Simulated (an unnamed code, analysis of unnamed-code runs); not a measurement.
# The complex SiV (split vacancy) in C (Fd-3m) at charge 0, part 2 of 2

Wanted: the geometry of SiV (split vacancy) at charge 0 in C (Fd-3m), and the states that it brings. We take a cell of 64 host atoms with 2 C taken out and 1 Si put in.

unnamed code; plane-wave PAW DFT, HSE06; relaxation and single points of a defect supercell.

So far: The starting structure; Geometry, HSE06.

In doubt: a hybrid run on one k-point (steps 2, 3), which bears on gaps, levels and energies.

### Step 2. Geometry, HSE06 (continued)

Level of this step: plane-wave PAW DFT, HSE06; relaxation of all atoms of a defect supercell (unnamed code).

Relaxation path:

| step | energy less that of the first step (eV) | largest force component (eV/Å) |
| --- | --- | --- |
| 1 | 0.0000 | 4.7627 |
| 2 | -4.3164 | 1.9627 |
| 3 | -5.1723 | 0.2126 |
| 4 | -5.1795 | 0.0312 |
| 5 | -5.1798 | 0.0018 |

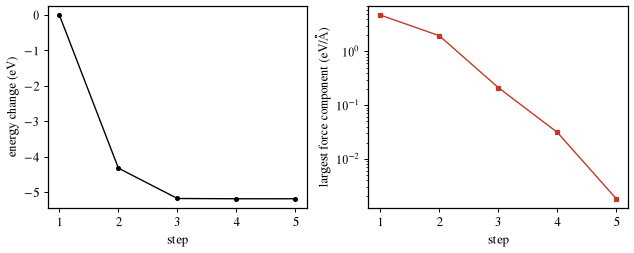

Energy and largest force along the relaxation.

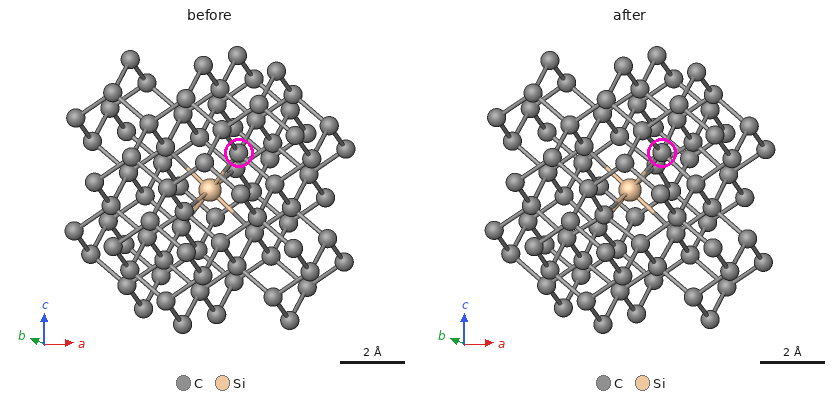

Before and after: the atoms that start within 5 Å of the centre. C41, which moves most, is ringed if it is among them.

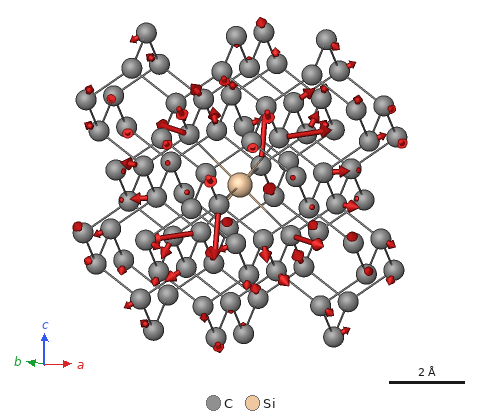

Displacements in the relaxation from the typed sites near the centre, exaggerated, the mean shift taken out; the longest in the cell stands for 0.11 Å.

The atoms that moved most (Å, from the sites as typed, ahead of the random displacement, the mean shift of all atoms taken out):

| atom | dx | dy | dz | length |
| --- | --- | --- | --- | --- |
| C41 | 0.109 | -0.016 | 0.016 | 0.111 |
| C37 | 0.016 | -0.109 | -0.016 | 0.111 |
| C26 | -0.016 | 0.109 | 0.016 | 0.111 |
| C12 | -0.016 | -0.016 | -0.109 | 0.111 |
| C22 | -0.109 | 0.016 | -0.016 | 0.111 |
| C59 | 0.016 | 0.016 | 0.109 | 0.111 |
| C49 | -0.024 | -0.031 | 0.031 | 0.050 |
| C14 | 0.031 | 0.024 | -0.031 | 0.050 |

The largest force component ends at 0.0018 eV/Å, within the tolerance of 0.01 eV/Å. The energy fell by 5.18 eV, counted from the randomly displaced start.

The atoms nearest to the centre after the run:

| atom | distance (Å) |
| --- | --- |
| Si63 | 0.008 |
| C26 | 1.990 |
| C22 | 1.991 |
| C59 | 1.994 |
| C12 | 1.997 |
| C41 | 2.000 |
| C37 | 2.001 |
| C27 | 2.672 |
| C28 | 2.673 |
| C56 | 2.674 |
| C30 | 2.675 |
| C18 | 2.677 |
| C6 | 2.678 |
| C57 | 2.681 |
| C45 | 2.682 |
| C33 | 2.684 |

Neighbours of the added atoms: Si63: C26 1.99, C41 2.00, C12 2.00 Å.

### Step 3. Single point

This run also reports how far each state near the gap is spread, and the spin density at the nuclei.

Input file q0_M2.point/input.yaml:

```yaml
crystal:
  checkpoint: "../q0_M2.relax_smeared.run"
  host: checkpoint
basis:
  ecutwfc: 420
  xc_grid: 2
hamiltonian:
  xc: hse06
kpoints:
  mp_grid: { grid: [1, 1, 1] }
magnetization:
  spin_polarized: true
  initial_magnetization: 2
  spin_locking: { lock_magnetization: hard }
scf:
  occupations: { method: fermi_dirac, width: 0.01 }
  max_iter: 100
output:
  forces: true
  eigenvalues: true
  charged_corrections:
    epsilon: 5.85
    static_epsilon: 5.85
    defect_position: [0.4375, 0.4375, 0.5625]
  eigenstates: { localisation: true }
  populations: true
  efg: {}
  write_density: true
  write_potential: true
  volumetric_format: npy
checkpoint:
  read: "../q0_M2.relax_smeared.run"
  write: "../q0_M2.point.run"
  compress: false
  write_wavefunctions: false
  write_every: 100000
```

The run is started by

```
$ dft run input.yaml --threads 4 --pin off --max-ram 11304MiB --backend cpu --events-out ev --progress --plain --runs-dir out
```

Numbers of over 12 decimals in the logs are rounded to 6 here.

Log:

```text
[...]
Warning: the atoms were moved onto the symmetric positions of the space group found under crystal.symmetry.tolerance 1.0e-5 (fractional; [...]
Warning: at least one further symmetry operation maps every atom of the structure, as the run holds it, onto an atom to within 3.36e-5 (fractional), and is not used: no operation is sought that the atoms, as the run holds them, miss by more than 2.00e-5, [...]
Warning: checkpoint.read: the run can stay near the saved state's solution: 60 site(s) moved relative to the saved geometry (max |Δs| = 6.517e-6 fractional); [...]
crystal.checkpoint: the structure is that of <dir>, a `relax` run, at its step 5: its result, under hse06 at a charge of 0 e; 63 atoms read, 0 with a starting moment; crystal.structure_sha256 for this input is
[...]
Crystal: 63 atoms, lattice volume = 364.472 Å³
Basis set: ecut = 420 eV, 7123 PW (Γ), exchange–correlation on 96×96×96 points (8 copies of the dense FFT grid, shifted against one another)
Bands: 190, of which v1, the nominal top of the filled ones, is band 126 counted from 1 (125 counted from 0)
Symmetry: 6 space group operations
[...]
k-points: 1
[...]
SCF iter   7: F=-16175.672308 eV  HF=-16175.672306 eV  |F-HF|=1.83e-6  |Δ(HF+E_count)|=   6.70e-7  Δρ=2.70e-5 (↑2.70e-5 ↓2.52e-5)  dr2=5.37e-7  dr2_m=2.01e-6  M=2.000 μB ∫|m|=2.113 μB  ethr=1.04e-8  ⟨swp⟩=3.5  Hψ=733  notcnv=0
SCF 1 stopped early in 7 iterations: F = -16175.672308 eV  dr2 = 5.37e-7
[...]
Frozen-core exchange: fock
SCF iter   1: F=—  HF=-16180.266049 eV  |F-HF|=—  |Δ(HF+E_count)|=         —  Δρ=5.16e-3 (↑5.08e-3 ↓5.16e-3)  dr2=1.54e-1  dr2_m=1.57e-3  M=2.000 μB ∫|m|=2.175 μB  β_m=0.30  ethr=2.13e-9  ⟨swp⟩=16.5  Hψ=3050  notcnv=0
[...]
SCF iter   6: F=-16180.262665 eV  HF=-16180.262663 eV  |F-HF|=1.90e-6  |Δ(HF+E_count)|=   9.24e-6  Δρ=4.48e-5 (↑4.00e-5 ↓4.48e-5)  dr2=2.63e-6  dr2_m=5.28e-6  M=2.000 μB ∫|m|=2.222 μB  ethr=2.13e-9  ⟨swp⟩=5.0  Hψ=1006  notcnv=0
SCF 2 stopped early in 6 iterations: F = -16180.262665 eV  dr2 = 2.63e-6
[...]
hybrid outer 1: dexx = +7.952e-2 eV, tail = 4.42e-5 eV
SCF iter   1: F=—  HF=-16180.261778 eV  |F-HF|=—  |Δ(HF+E_count)|=         —  Δρ=2.29e-5 (↑2.29e-5 ↓1.84e-5)  dr2=1.77e-6  dr2_m=7.81e-7  M=2.000 μB ∫|m|=2.223 μB  β_m=0.30  ethr=8.78e-8  ⟨swp⟩=7.0  Hψ=968  notcnv=0
[...]
SCF iter   8: F=-16180.261780 eV  HF=-16180.261780 eV  |F-HF|=4.47e-10  |Δ(HF+E_count)|=   1.42e-9  Δρ=2.25e-7 (↑1.81e-7 ↓2.25e-7)  dr2=5.49e-10  dr2_m=1.58e-11  M=2.000 μB ∫|m|=2.224 μB  ethr=1.99e-12  ⟨swp⟩=7.0  Hψ=697  notcnv=0
SCF 3 converged in 8 iterations: F = -16180.261780 eV  dr2 = 5.49e-10
[...]
Magnetization: 2.0000 μB (127.0000 up, 125.0000 down)
Absolute magnetization: 2.2299 μB (∫|ρ↑−ρ↓|, with the PAW one-centre terms)
[...]
Per-site moments (μB) at R_I (Å): [(0.00604784, 0.635154), (0.016225, 0.631536), (0.016225, 0.631536), [... 60 left out ...]
Free energy (F): -16180.261780 eV
[...]
Internal energy: -16180.261780 eV  (E = F + TS)
E sigma→0 (E₀):  -16180.261780 eV
Fermi energy:    13.969118 (↑ 15.822778, ↓ 13.362590) eV
[...]
--- Forces (eV/Å), atoms counted from 1 ---
  atom   1  C     -0.00045443    -0.00045443     0.00045443
  atom   2  C      0.00005668     0.00077458     0.00017636
  [... 9 atoms left out ...]
  atom  12  C     -0.00011100    -0.00011100     0.00041822
  [... 9 atoms left out ...]
  atom  22  C     -0.00005269     0.00003497    -0.00003497
  [... 3 atoms left out ...]
  atom  26  C     -0.00011100    -0.00041822     0.00011100
  atom  27  C     -0.00015896     0.00063838     0.00005185
  atom  28  C     -0.00023219     0.00003553     0.00027278
  [... 8 atoms left out ...]
  atom  37  C      0.00003497    -0.00005269    -0.00003497
  [... 3 atoms left out ...]
  atom  41  C     -0.00041822    -0.00011100     0.00011100
  [... 14 atoms left out ...]
  atom  56  C     -0.00005185     0.00063838     0.00015896
  [... 2 atoms left out ...]
  atom  59  C      0.00003497     0.00003497     0.00005269
  [... 3 atoms left out ...]
  atom  63  Si     0.00046435     0.00046435    -0.00046435
  max |Σ_I F_I| component: 6.58e-6 eV/Å
--- PAW observables at the nuclei: V_zz in 10²¹ V/m², potentials from the cell's mean, atoms counted from 1 ---
  [... 22 lines on atoms farther from the defect left out ...]
  atom  12  C  V_zz =    -1.505715   η = 0.1795   by run symmetry: allowed
            electrostatic potential = -419.614756 V   contact ρ = 864.375938 e/Å³   contact ρ_s (e/Å³): all electrons +0.400653, valence +0.551387
  [... 18 lines on atoms farther from the defect left out ...]
  atom  22  C  V_zz =    -1.504657   η = 0.1795   by run symmetry: allowed
[...]
atom  26  C  V_zz =    -1.505715   η = 0.1795   by run symmetry: allowed
[...]
atom  27  C  V_zz =    +0.390201   η = 0.4649   by run symmetry: allowed
[...]
atom  28  C  V_zz =    +0.390147   η = 0.4647   by run symmetry: allowed
[...]
atom  37  C  V_zz =    -1.504657   η = 0.1795   by run symmetry: allowed
[...]
atom  41  C  V_zz =    -1.505715   η = 0.1795   by run symmetry: allowed
[...]
atom  56  C  V_zz =    +0.390201   η = 0.4649   by run symmetry: allowed
[...]
atom  59  C  V_zz =    -1.504657   η = 0.1795   by run symmetry: allowed
[...]
atom  63  Si V_zz =    +0.904944   η = 0.0000   by run symmetry: allowed
[...]
--- Band table (eV) ---
[...]
--- Löwdin populations: 63 sites ---
  site symbol       q [e]    m [muB]
     0      C      3.9830     0.0080
     1      C      3.9794     0.0244
  [... 9 atoms left out ...]
    11      C      4.1872     0.2349
  [... 9 atoms left out ...]
    21      C      4.1871     0.2351
  [... 3 atoms left out ...]
    25      C      4.1872     0.2349
    26      C      3.9766     0.0068
    27      C      3.9766     0.0068
  [... 8 atoms left out ...]
    36      C      4.1871     0.2351
  [... 3 atoms left out ...]
    40      C      4.1872     0.2349
  [... 14 atoms left out ...]
    55      C      3.9766     0.0068
  [... 2 atoms left out ...]
    58      C      4.1871     0.2351
  [... 3 atoms left out ...]
    62     Si      3.0597    -0.1178
  spilling = 0.003765 (of n_electrons = 252.000000)
```

Wall time 79 s (4 threads of Arm Neoverse V1, shared host); peak memory 1.2 GiB; 4.8 min of CPU time.

The column dr2 measures how far the density is from self-consistency, as an energy; F and HF (Harris–Foulkes) agree once it is small.

States next to the filling edge at the first k-point, on the run's own zero (eigenstates.tsv). The participation number counts the atoms that a state is spread over, of 63; bands count from 0.

| spin | band | energy (eV) | occupation | participation | largest share on | share |
| --- | --- | --- | --- | --- | --- | --- |
| down | 119 | 9.762 | 1.00 | 21.6 | Si63 | 0.13 |
| down | 120 | 11.542 | 1.00 | 44.6 | C12 | 0.05 |
| down | 121 | 11.542 | 1.00 | 44.6 | C26 | 0.05 |
| down | 122 | 11.704 | 1.00 | 14.4 | Si63 | 0.14 |
| down | 123 | 11.704 | 1.00 | 14.4 | Si63 | 0.14 |
| down | 124 | 12.182 | 1.00 | 59.6 | C8 | 0.02 |
| down | 125 | 14.550 | 0.00 | 15.8 | C26 | 0.15 |
| down | 126 | 14.550 | 0.00 | 15.8 | C22 | 0.12 |
| down | 127 | 18.276 | 0.00 | 48.7 | C1 | 0.04 |
| down | 128 | 18.289 | 0.00 | 52.3 | C5 | 0.03 |
| down | 129 | 18.289 | 0.00 | 52.3 | C29 | 0.03 |
| up | 121 | 11.015 | 1.00 | 16.3 | C12 | 0.13 |
| up | 122 | 11.182 | 1.00 | 32.4 | C59 | 0.08 |
| up | 123 | 11.182 | 1.00 | 32.4 | C37 | 0.08 |
| up | 124 | 12.156 | 1.00 | 59.5 | C8 | 0.02 |
| up | 125 | 13.388 | 1.00 | 24.8 | C26 | 0.10 |
| up | 126 | 13.388 | 1.00 | 24.8 | C12 | 0.11 |
| up | 127 | 18.254 | 0.00 | 48.9 | C1 | 0.04 |
| up | 128 | 18.269 | 0.00 | 52.4 | C5 | 0.03 |
| up | 129 | 18.269 | 0.00 | 52.4 | C17 | 0.03 |
| up | 130 | 18.313 | 0.00 | 55.0 | C1 | 0.03 |
| up | 131 | 18.382 | 0.00 | 50.5 | C17 | 0.03 |

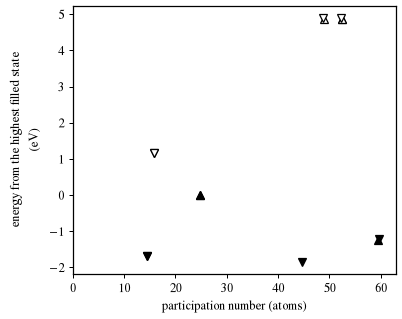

States next to the filling edge at the first k-point: energy against spread. Filled marks are occupied, open marks empty; triangles up and down are the spins.

Under HSE06 at the zone centre alone, the highest filled state is spin up, spread over 25 of 63 atoms, and the lowest empty one, 1.16 eV above it, is spin down, spread over 16 of 63 atoms.

Valence electrons by atom (Löwdin), nearest atoms first, with the excess over far atoms of the same element, which can also hold differences between inequivalent host sites (the log counts sites from 0):

| atom | distance from the centre (Å) | electrons | excess |
| --- | --- | --- | --- |
| Si63 | 0.01 | 3.060 | - |
| C26 | 1.99 | 4.187 | 0.206 |
| C22 | 1.99 | 4.187 | 0.206 |
| C59 | 1.99 | 4.187 | 0.206 |
| C12 | 2.00 | 4.187 | 0.206 |
| C41 | 2.00 | 4.187 | 0.206 |
| C37 | 2.00 | 4.187 | 0.206 |
| C27 | 2.67 | 3.977 | -0.005 |

The largest moments in the atoms' spheres: C59 0.11, C22 0.11, C37 0.11, C12 0.11, C26 0.11, C41 0.11 μB.

Contact couplings A = (2/3) μ0 ge μB gN μN ρs / (2S h), for each element's most abundant magnetic isotope:

| atom | isotope | distance from the centre (Å) | contact spin density (e/Å³) | A (MHz) |
| --- | --- | --- | --- | --- |
| Si63 | 29Si | 0.01 | -1.32 | 86.9 |
| C22 | 13C | 1.99 | 0.401 | 33.4 |
| C37 | 13C | 2.00 | 0.401 | 33.4 |
| C59 | 13C | 1.99 | 0.401 | 33.4 |
| C12 | 13C | 2.00 | 0.401 | 33.4 |
| C26 | 13C | 1.99 | 0.401 | 33.4 |
| C41 | 13C | 2.00 | 0.401 | 33.4 |
| C49 | 13C | 3.14 | -0.0513 | -4.3 |
| C50 | 13C | 3.14 | -0.0513 | -4.3 |
| C58 | 13C | 3.14 | -0.0513 | -4.3 |

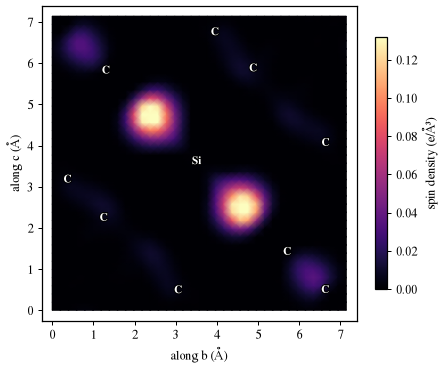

Spin density in the bc plane at fractional x = 0.437, through the centre, with atoms of C and Si within 0.45 Å of it.

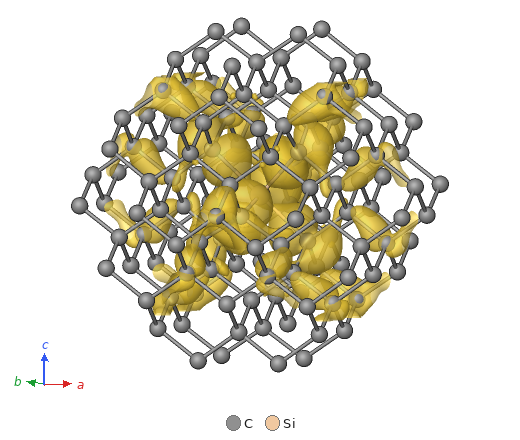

Surface of spin density = 0.012 e/Å³, which holds about 70 % of the integral of its size. Atoms within 5.5 Å of the centre are drawn.

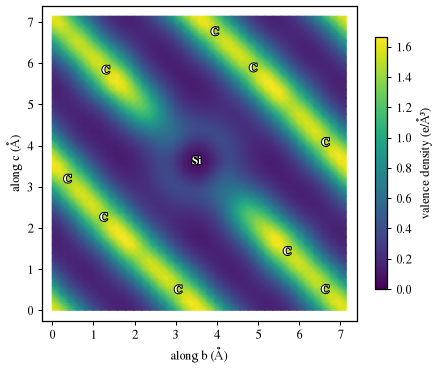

Valence density in the bc plane at fractional x = 0.437, through the centre, with atoms of C and Si within 0.45 Å of it. It is the smooth field of the valence electrons, not physical close to the nuclei.

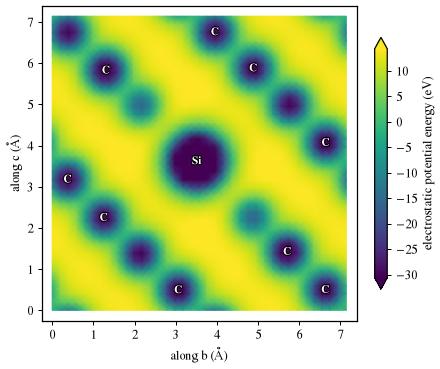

Electrostatic potential energy in the bc plane at fractional x = 0.437, through the centre, with atoms of C and Si within 0.45 Å of it. With pseudopotentials it is smooth inside the atoms' cores, unlike the true potential.

From the caveats of place-levels on the HSE06 run of this state at the zone centre alone, each cut to its opening words:

- charge 0 (2 μB): its only k-point is the zone centre, where a defect's energies can be off by tenths of an eV or more
- charge 0 (2 μB): flagged: gap may close across zone
- charge 0 (2 μB): flagged: stability check not made

### Step 4. What came out

| Property | Result |
| --- | --- |
| charge | 0 |
| total moment | 2.00 μB, locked in the input |
| energy gained in the first finished relaxation of this state as set up | 5.18 eV, from the start as set up |
| largest displacement from the places given at the start | 0.11 Å |
| atoms nearest to the centre | Si 0.01, C 1.99, C 1.99, C 1.99, C 2.00, C 2.00, C 2.00 Å |
| highest filled state at the first k-point | spin up, spread over 25 of 63 atoms |
| lowest empty state at the first k-point | 1.16 eV above it, spin down, spread over 16 of 63 atoms |
| largest contact hyperfine coupling | 87 MHz (29Si, Si63) |

**Reading.** At charge 0 the cell relaxes by 5.18 eV from its start (a figure that depends in part on that start) in its first finished relaxation; after the last one (HSE06) atoms stand up to 0.11 Å from the places given at the start; at the first k-point the highest filled state is spread over 25 of 63 atoms and the lowest empty one lies 1.16 eV above it. place-levels (HSE06) holds charge 0 at 2 μB. The energy fell by 5.180 eV from the randomly displaced start; against the sites as typed, C41 ends farthest off, by 0.11 Å, once the mean shift is taken out. Keep in mind: sampling at the zone centre alone can move energies of charged and open-shell states by tenths of an eV or more in cells of this size; the images are only 7.1 Å apart.

[Logs are printed without paths, hosts, clocks, repeated set-up lines and the standing remarks that a program may print on its own settings, such as how far it seeks lower states.]

[Hosts, paths, dates, database ids (printed as entryN), source tags and the programs' standing remarks are cut or masked in the printed files.]

[A defect's name tells the site on which it was built; relaxed atoms can leave that site.]

[For some hosts the program warned that the k-mesh of the response run may be too coarse for force constants and the static dielectric constant; such warnings are not shown here.]
